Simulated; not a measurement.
# H_i (12-fold void) in MgAl2C2 (P-3m1), charge −1, part 2 of 2

Wanted: the geometry of H_i (12-fold void) at charge −1 in MgAl2C2 (P-3m1), and the states that it brings. We take a cell of 90 host atoms with 1 H put in.

Plane-wave PAW DFT, LDA; relaxation and single points of a defect supercell at fixed charge in a uniform background.

So far: The structure; Relaxation, LDA.

## (3) Single point

Level of this step: plane-wave PAW DFT, LDA; single point of a charged defect supercell on the structure relaxed with LDA.

Defect states can disperse in a cell of this size, so the energy is taken again at a 2×2×2 shifted mesh, on the relaxed structure. This run also reports how far each state near the gap is spread.

The sampling is now a 2×2×2 shifted mesh.

Input file qm1.point/input.yaml:

```yaml
crystal:
  checkpoint: "../qm1.relax.run"
  host: checkpoint
total_charge: -1
basis:
  ecutwfc: 420
  xc_grid: 2
hamiltonian:
  xc: lda
kpoints:
  mp_grid: { grid: [2, 2, 2], shift: [0.5, 0.5, 0.5] }
scf:
  occupations: { method: fermi_dirac, width: 0.01 }
  max_iter: 60
output:
  forces: true
  eigenvalues: true
  charged_corrections:
    epsilon: [7.46, 7.46, 8.63]
    static_epsilon: [15.88, 15.88, 30.78]
    defect_position: [0.666667, 0.666667, 0.25]
  eigenstates: { localisation: true }
  populations: true
  band_densities: [{ bands: [v1, v1] }, { bands: [c1, c1] }]
  write_density: true
  write_potential: true
  volumetric_format: npy
checkpoint:
  write: "../qm1.point.run"
  compress: false
  write_wavefunctions: false
  write_every: 100000
```

Started as:

```
$ dft run input.yaml --threads 4 --pin off --max-ram 6594MiB --backend cpu --events-out ev --progress --plain --runs-dir out
```

Numbers of over 12 decimals in the logs are rounded to 6 here.

Output:

```text
[...]
crystal.checkpoint: the structure is that of <dir>, a `relax` run, at its step 5: its result, under lda at a charge of -1 e; 91 atoms read, 0 with a starting moment; no density is read with it (checkpoint.read); crystal.structure_sha256 for this input is
[...]
Crystal: 91 atoms, lattice volume = 996.290 Å³
Basis set: ecut = 420 eV, 19551 PW (Γ), exchange–correlation on 144×144×160 points (8 copies of the dense FFT grid, shifted against one another)
Bands: 308, of which v1, the nominal top of the filled ones, is band 217 counted from 1 (216 counted from 0)
Symmetry: 1 space group operations
[...]
k-points: 4 of 8 (time reversal used)
[...]
SCF iter   1: F=—  HF=-61455.524737 eV  |F-HF|=—  |Δ(HF+E_count)|=         —  Δρ=1.04e-2  dr2=1.31e0  ethr=1.77e-3  ⟨swp⟩=6.0  Hψ=5248  notcnv=0  defer=154
[...]
SCF iter   8: F=-61455.018334 eV  HF=-61455.018334 eV  |F-HF|=1.00e-8  |Δ(HF+E_count)|=   3.65e-8  Δρ=1.23e-6  dr2=1.79e-8  ethr=2.30e-11  ⟨swp⟩=19.2  Hψ=10101  notcnv=0
SCF 1 converged in 8 iterations: F = -61455.018334 eV  dr2 = 1.79e-8
[...]
SCF converged after 8 iterations
Free energy (F): -61455.018334 eV
[...]
Internal energy: -61455.018334 eV  (E = F + TS)
E sigma→0 (E₀):  -61455.018334 eV
Fermi energy:    9.849071 eV
[...]
--- Forces (eV/Å), atoms counted from 1 ---
  atom   1  Mg     0.01084336    -0.00864649    -0.00416952
  atom   2  Al    -0.00126524     0.00543157     0.00332294
  [... 39 atoms left out ...]
  atom  42  Al     0.00271523    -0.05772036    -0.04057485
  atom  43  Al    -0.04977199    -0.02813305     0.03771709
  [... 8 atoms left out ...]
  atom  52  Al    -0.05031326     0.02850811    -0.03906552
  [... 20 atoms left out ...]
  atom  73  Al     0.04220697    -0.02728833     0.03796481
  atom  74  C      0.00991950    -0.00154644    -0.27372749
  [... 7 atoms left out ...]
  atom  82  Al     0.05088456     0.02569705    -0.03898480
  atom  83  Al    -0.00231213     0.05706584     0.03507495
  atom  84  C      0.00059231     0.01180154    -0.26893383
  atom  85  C      0.00968907     0.00496210     0.26683802
  [... 5 atoms left out ...]
  atom  91  H      0.00012422    -0.00053163     0.01314684
  max |Σ_I F_I| component: 3.76e-7 eV/Å
[...]
F Makov-Payne    = n/a  (the rows are of the electrons' constant alone; dft place-levels tells what screens the charge)
[...]
--- Band table (eV) ---
[...]
[... further k-points left out ...]
--- Löwdin populations: 91 sites ---
  site symbol       q [e]
     0     Mg      8.3867
     1     Al      2.3942
  [... 39 atoms left out ...]
    41     Al      2.3985
    42     Al      2.3984
  [... 8 atoms left out ...]
    51     Al      2.3984
  [... 20 atoms left out ...]
    72     Al      2.3981
    73      C      5.3322
  [... 7 atoms left out ...]
    81     Al      2.3987
    82     Al      2.3986
    83      C      5.3325
    84      C      5.3322
  [... 5 atoms left out ...]
    90      H      1.2185
  spilling = 0.009532 (of n_electrons = 434.000000)
--- Band densities, each state counted as filled ---
  window                                       electrons  max residual (eV)  cut levels
  bands: [v1, v1]                               2.000000             1.2e-9           0
  bands: [c1, c1]                               2.000000             8.6e-5           0
```

Run time: 2 min. Hardware: 4 threads of Arm Neoverse V2, shared host; peak memory 4.8 GiB; 7.8 min of CPU time.

Under LDA at a 2×2×2 shifted mesh the largest force component on this structure is 0.27 eV/Å, so it isn't at rest in these settings.

States next to the filling edge at the first k-point, on the run's own zero (eigenstates.tsv). The participation number counts the atoms that a state is spread over, of 91; bands count from 0.

```tsv
spin	band	energy (eV)	occupation	participation	largest share on	share
both	211	8.078	2.00	52.4	C20	0.03
both	212	8.271	2.00	51.2	C15	0.03
both	213	8.460	2.00	54.3	C89	0.03
both	214	8.528	2.00	45.1	C25	0.04
both	215	8.549	2.00	46.1	C34	0.04
both	216	8.951	2.00	11.8	H91	0.26
both	217	10.897	0.00	82.1	Al88	0.02
both	218	11.038	0.00	63.2	Al57	0.03
both	219	11.199	0.00	81.1	Al2	0.02
both	220	11.369	0.00	77.9	Al13	0.02
both	221	11.562	0.00	83.5	Al7	0.02
```

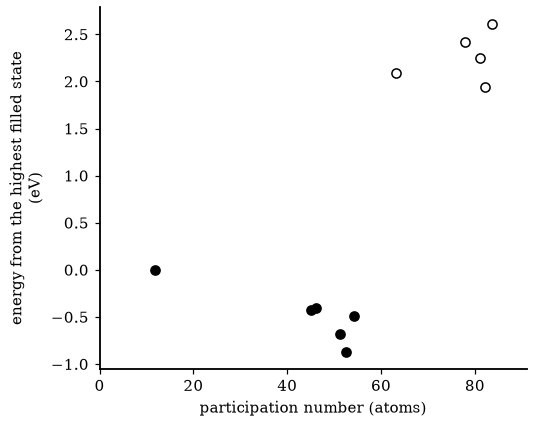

States next to the filling edge at the first k-point: energy against spread. Filled marks are occupied, open marks empty.

Under LDA at the first k-point of a 2×2×2 shifted mesh, the highest filled state is spread over 12 of 91 atoms, and the lowest empty one, 1.95 eV above it, is spread over 82 of 91 atoms.

Valence electrons by atom (Löwdin), nearest atoms first, with the excess over far atoms of the same element, which can also hold differences between inequivalent host sites (the log counts sites from 0):

```tsv
atom	distance from the centre (Å)	electrons	excess
H91	0.01	1.219	-
Al82	2.05	2.399	0.013
Al83	2.05	2.399	0.013
Al73	2.06	2.398	0.013
Al52	2.06	2.398	0.013
Al42	2.06	2.398	0.013
Al43	2.06	2.398	0.013
C84	2.39	5.332	0.008
```

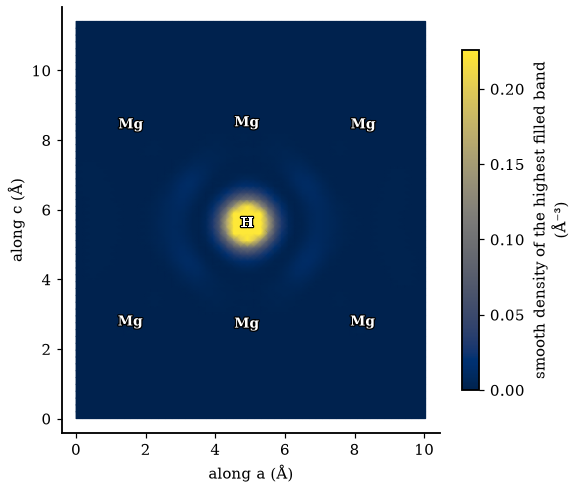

Smooth density of the highest filled band in the ac plane at fractional y = 0.667, through the centre, with atoms of Mg and H within 0.45 Å of it.

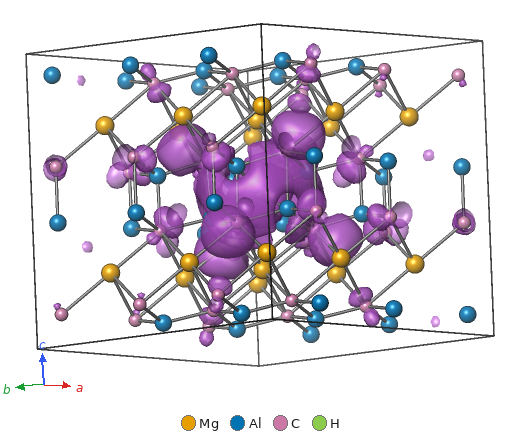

Surface of smooth density of the highest filled band = 0.0048 Å⁻³, which holds about 70 % of the integral of its size. Bonds to atoms that aren't drawn are left out.

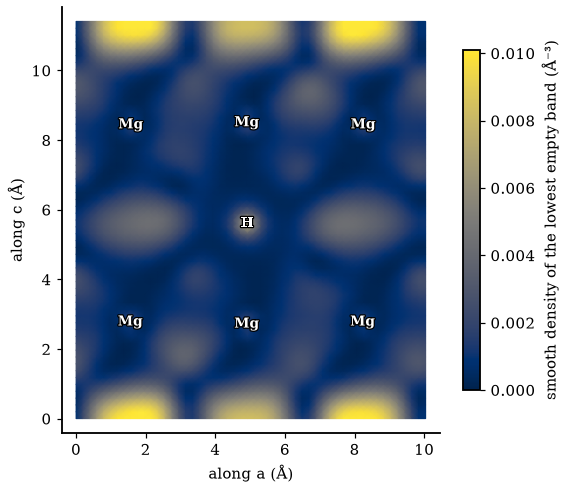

Smooth density of the lowest empty band in the ac plane at fractional y = 0.667, through the centre, with atoms of Mg and H within 0.45 Å of it.

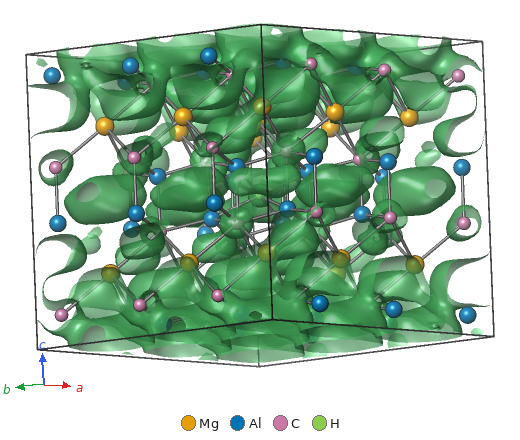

Surface of smooth density of the lowest empty band = 0.002 Å⁻³, which holds about 70 % of the integral of its size. Bonds to atoms that aren't drawn are left out.

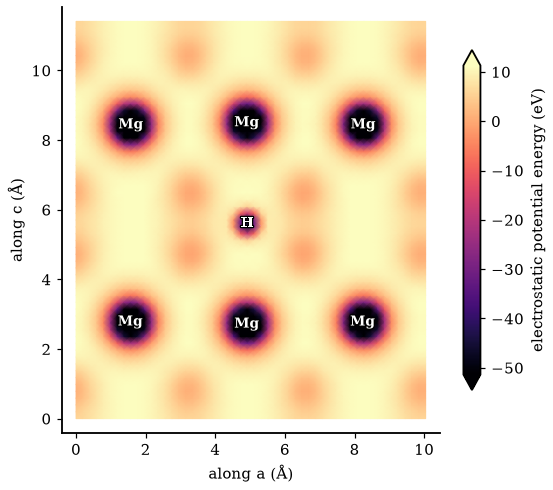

Electrostatic potential energy in the ac plane at fractional y = 0.667, through the centre, with atoms of Mg and H within 0.45 Å of it. With pseudopotentials it is smooth inside the atoms' cores, unlike the true potential.

## (4) A twin run

The first relaxation is repeated from another random start, with a change in its input.

Input file qm1.try1/input.yaml:

```yaml
crystal:
  lattice:
    - [3.34697889, 0.0, 0.0]
    - [-1.67348944, 2.89856874, 0.0]
    - [0.0, 0.0, 5.70527644]
  atoms:
    - { symbol: Mg, position: [0.0, 0.0, 0.0] }
    - { symbol: Al, position: [0.66666667, 0.33333333, 0.34951232] }
    - { symbol: Al, position: [0.33333333, 0.66666667, 0.65048768] }
    - { symbol: C, position: [0.33333333, 0.66666667, 0.26893359] }
    - { symbol: C, position: [0.66666667, 0.33333333, 0.73106641] }
  supercell: [3, 3, 2]
  defects:
    - { interstitial: { symbol: H, position: [0.666667, 0.666667, 0.25] } }
total_charge: -1
basis:
  ecutwfc: 420
  xc_grid: 2
hamiltonian:
  xc: lda
kpoints:
  mp_grid: { grid: [1, 1, 1] }
scf:
  occupations: { method: fermi_dirac, width: 0.01 }
  max_iter: 60
output:
  forces: true
  charged_corrections:
    epsilon: [7.46, 7.46, 8.63]
    static_epsilon: [15.88, 15.88, 30.78]
    defect_position: [0.666667, 0.666667, 0.25]
relax:
  f_tol: 0.02
  max_steps: 40
  random_displacement: { amplitude: 0.05, seed: 332 }
magnetization:
  spin_polarized: true
  initial_magnetization: 2
```

Output:

```text
[...]
Crystal: 91 atoms, lattice volume = 996.290 Å³
Basis set: ecut = 420 eV, 19551 PW (Γ), exchange–correlation on 144×144×160 points (8 copies of the dense FFT grid, shifted against one another)
Bands: 309, of which v1, the nominal top of the filled ones, is band 217 counted from 1 (216 counted from 0)
Symmetry: 1 space group operations
k-points: 1
[...]
Starting moments: Σ|m| = 2 μB on 91 of 91 sites
[...]
SCF iter   1: F=—  HF=-61493.242721 eV  |F-HF|=—  |Δ(HF+E_count)|=         —  Δρ=5.34e-2 (↑5.25e-2 ↓5.34e-2)  dr2=1.59e2  dr2_m=1.57e-1  M=2.000 μB ∫|m|=2.001 μB  β_m=1.00  ethr=3.10e-3  ⟨swp⟩=6.0  Hψ=2511  notcnv=0  defer=40
[...]
spin=Collinear: Kerker preconditioning applied to the charge; magnetization (m = ρ↑ − ρ↓) channel mixes plain (no charge-response kernel on spin).
SCF iter   2: F=—  HF=-61467.487731 eV  |F-HF|=—  |Δ(HF+E_count)|=         —  Δρ=3.40e-2 (↑3.29e-2 ↓3.40e-2)  dr2=6.55e1  dr2_m=9.99e-2  M=0.000 μB ∫|m|=0.235 μB  β_m=0.30  ethr=3.10e-3  ⟨swp⟩=2.0  Hψ=1020  notcnv=0  defer=161
[...]
SCF iter   8: F=—  HF=-61446.870726 eV  |F-HF|=—  |Δ(HF+E_count)|=   2.88e-3  Δρ=6.15e-4 (↑5.79e-4 ↓6.15e-4)  dr2=3.13e-4  dr2_m=3.18e-3  M=0.000 μB ∫|m|=0.050 μB  β_m=0.30  ethr=4.50e-7  ⟨swp⟩=2.5  Hψ=788  notcnv=0  defer=168
[...]
spin-set hold released at iteration 8 (site moments contracting): the magnetisation degrees of freedom join the quasi-Newton model from the next iteration; the mixer history was flushed
SCF iter   9: F=—  HF=-61446.872423 eV  |F-HF|=—  |Δ(HF+E_count)|=   1.70e-3  Δρ=4.64e-4 (↑4.39e-4 ↓4.64e-4)  dr2=1.72e-4  dr2_m=1.83e-3  M=0.000 μB ∫|m|=0.038 μB  β_m=0.65  ethr=7.21e-8  ⟨swp⟩=3.0  Hψ=955  notcnv=0  defer=168
[...]
SCF iter  12: F=-61446.874671 eV  HF=-61446.874671 eV  |F-HF|=3.66e-8  |Δ(HF+E_count)|=   5.30e-7  Δρ=2.25e-6 (↑2.25e-6 ↓1.62e-6)  dr2=1.12e-7  dr2_m=1.77e-8  M=0.000 μB ∫|m|=0.000 μB  ethr=1.98e-10  ⟨swp⟩=3.0  Hψ=1144  notcnv=0
WARN: the starting moments were not kept: the SCF closed with an absolute magnetisation of 3.2e-4 μB, where they sum to 2 μB in size (91 sites). That is at most 0.1 of that sum. [...]
SCF 1 converged in 12 iterations: F = -61446.874671 eV  dr2 = 1.12e-7
[...]
relax step   1: F+E_penalty+E_count = -61446.87467115 eV  Δ(F+E_penalty+E_count) = +0.000e0 eV  max|allowed force component| = 1.630e0 eV/Å  Δτ_max = 0.0000 Å  (12 SCF iters, dr2 threshold 1.00e-5 eV, accepted)
[...]
relax step   2: F+E_penalty+E_count = -61448.35454987 eV  Δ(F+E_penalty+E_count) = -1.480e0 eV  max|allowed force component| = 7.695e-1 eV/Å  Δτ_max = 0.1002 Å  (5 SCF iters, dr2 threshold 1.00e-4 eV, accepted)
[...]
relax step   5: F+E_penalty+E_count = -61448.79757101 eV  Δ(F+E_penalty+E_count) = -3.999e-4 eV  max|allowed force component| = 1.806e-3 eV/Å  Δτ_max = 0.0030 Å  (5 SCF iters, accepted)
NSCF: frozen V_eff on 1 k-points
[...]
SCF converged after 5 iterations
Magnetization: 0.0000 μB (217.0000 up, 217.0000 down)
Absolute magnetization: 0.0000 μB (∫|ρ↑−ρ↓|, with the PAW one-centre terms)
[...]
Per-site moments (μB) at R_I (Å): [(-1.0510711596204134e-9, 0.989876), (-1.278693432509855e-9, 0.818695), (-2.8707249087632214e-9, 0.818700), [... 88 left out ...]
Free energy (F): -61448.797571 eV
[...]
Internal energy: -61448.797571 eV  (E = F + TS)
E sigma→0 (E₀):  -61448.797571 eV
Fermi energy:    9.909563 eV
[...]
--- Forces (eV/Å), atoms counted from 1 ---
  atom   1  Mg     0.00074981    -0.00004951    -0.00064642
  atom   2  Al    -0.00016670    -0.00000257     0.00020298
  [... 39 atoms left out ...]
  atom  42  Al    -0.00008279    -0.00081071     0.00166787
  atom  43  Al    -0.00044359    -0.00071818    -0.00141042
  [... 8 atoms left out ...]
  atom  52  Al    -0.00054901     0.00074021     0.00099711
  [... 2 atoms left out ...]
  atom  55  C     -0.00136326     0.00004478     0.00039008
  [... 17 atoms left out ...]
  atom  73  Al     0.00073397    -0.00047039    -0.00105071
  [... 8 atoms left out ...]
  atom  82  Al     0.00080380     0.00088920     0.00126815
  atom  83  Al     0.00019303     0.00039085    -0.00142743
  atom  84  C     -0.00025040     0.00073297    -0.00049202
  atom  85  C      0.00107355     0.00002967     0.00180510
  [... 5 atoms left out ...]
  atom  91  H      0.00039304    -0.00002410     0.00037382
  max |Σ_I F_I| component: 3.66e-5 eV/Å
[...]
--- Band table (eV) ---
[...]
--- The result so far, ahead of a search for a lower minimum behind the relaxation; the run's own can be another ---
--- Relaxed structure (5 steps of the walk, 5 accepted, 0 SCFs on fresh bases) ---
  F+E_penalty+E_count = -61448.79757101 eV   max|allowed force component| = 1.806e-3 eV/Å
  atoms:
    - { symbol: Mg, position: [-0.002412, -0.000583, 0.002435] }
    - { symbol: Al, position: [0.221633, 0.110917, 0.175477] }
    [... 39 atoms left out ...]
    - { symbol: Al, position: [0.558439, 0.451180, 0.176195] }
    - { symbol: Al, position: [0.450797, 0.558823, 0.324736] }
    [... 8 atoms left out ...]
    - { symbol: Al, position: [0.558443, 0.774104, 0.176202] }
    [... 2 atoms left out ...]
    - { symbol: C, position: [0.552515, 0.780047, 0.369504] }
    [... 17 atoms left out ...]
    - { symbol: Al, position: [0.773724, 0.558820, 0.324734] }
    [... 8 atoms left out ...]
    - { symbol: Al, position: [0.881371, 0.774106, 0.176204] }
    - { symbol: Al, position: [0.773732, 0.881757, 0.324731] }
    - { symbol: C, position: [0.779663, 0.893620, 0.131429] }
    - { symbol: C, position: [0.893244, 0.780048, 0.369477] }
    [... 5 atoms left out ...]
    - { symbol: H, position: [0.666066, 0.666460, 0.250455] }
    [... 91 atoms left out ...]
```

Wall time 79 s (4 threads); peak memory 1.9 GiB; 5.1 min of CPU time.

The change under test: free moment. Keys that steer the run, such as step limits, occupations and the start, can differ too, as the input shows.

The steps of the relaxation:

```tsv
step	energy less that of the first step (eV)	largest force component (eV/Å)
1	0.0000	1.6300
2	-1.4799	0.7695
3	-1.8907	0.2244
4	-1.9225	0.0231
5	-1.9229	0.0018
```

The atoms that moved most (Å, from the sites as typed, ahead of the random displacement, the mean shift of all atoms taken out):

```tsv
atom	dx	dy	dz	length
Al73	-0.052	0.030	-0.011	0.061
Al42	0.000	0.060	0.011	0.061
Al52	0.052	-0.030	0.011	0.061
Al82	-0.052	-0.030	0.011	0.061
Al43	0.052	0.030	-0.011	0.061
Al83	0.000	-0.060	-0.011	0.061
C84	0.000	0.043	-0.040	0.059
C44	-0.037	-0.021	-0.040	0.059
```

With the change (free moment) the relaxation ends 0.000 eV below the first, level with it.

From the caveats of place-levels on the LDA run of this state at a 2×2×2 shifted mesh, each cut to its opening words:

- charge −1: how wide its charge is, is not read beside other atoms or cores, and a band state would take no correction
- charge −1: its sublattices stand up to 0.0030 Å off the host's, which by the two runs' forces adds about +0.02 eV to its energy against the host's, and moves the band [...]
- charge −1: its displacements don't fall off away from the defect: farther atoms stand 0.011 Å off the host's places

The relaxation ends 21 meV an atom lower than the displaced start, with a largest force component of 0.0018 eV/Å. The starting moments have collapsed: the run ends non-magnetic.

## (5) Summary of results

| Property | Result |
| --- | --- |
| charge | −1 |
| total moment | none, the run has no spin polarisation |
| energy gained in the first finished relaxation of this state as set up | 2.26 eV, from the start as set up |
| largest displacement from the places given at the start | 0.06 Å |
| neighbours of H91 | Al 2.05, Al 2.05, Al 2.05, Al 2.06, Al 2.06, Al 2.06 Å |
| correction by place-levels, image charge and alignment (LDA) | 0.09 eV |
| highest filled state at the first k-point | spread over 12 of 91 atoms |
| lowest empty state at the first k-point | 1.95 eV above it, spread over 82 of 91 atoms |

What this shows: At charge −1 the cell relaxes by 2.26 eV from its start (a figure that depends in part on that start) in its first finished relaxation; after the last one (LDA) atoms stand up to 0.06 Å from the places given at the start; at the first k-point the highest filled state is spread over 12 of 91 atoms and the lowest empty one lies 1.95 eV above it. place-levels (LDA) holds charge −1 at 0 μB, and puts (0/−1) at 0.25 eV (no change of the lowest state) above the valence top, with a gap of 1.75 eV. The energy fell by 2.257 eV from the randomly displaced start; against the sites as typed, Al52 ends farthest off, by 0.06 Å, once the mean shift is taken out. With the change (free moment) the relaxation ends 0.000 eV below the first, level with it. Limits: LDA makes the gap too small and tends to spread out bound carriers; force components of up to 0.27 eV/Å remain in a run at the final settings.

[Logs are printed without paths, hosts, clocks, repeated set-up lines and the standing remarks that a program may print on its own settings, such as how far it seeks lower states.]

[Hosts, paths, dates, database ids (printed as entryN), source tags and the programs' standing remarks are cut or masked in the printed files.]

[A defect's name tells the site on which it was built; relaxed atoms can leave that site.]

[For some hosts the program warned that the k-mesh of the response run may be too coarse for force constants and the static dielectric constant; such warnings are not shown here.]
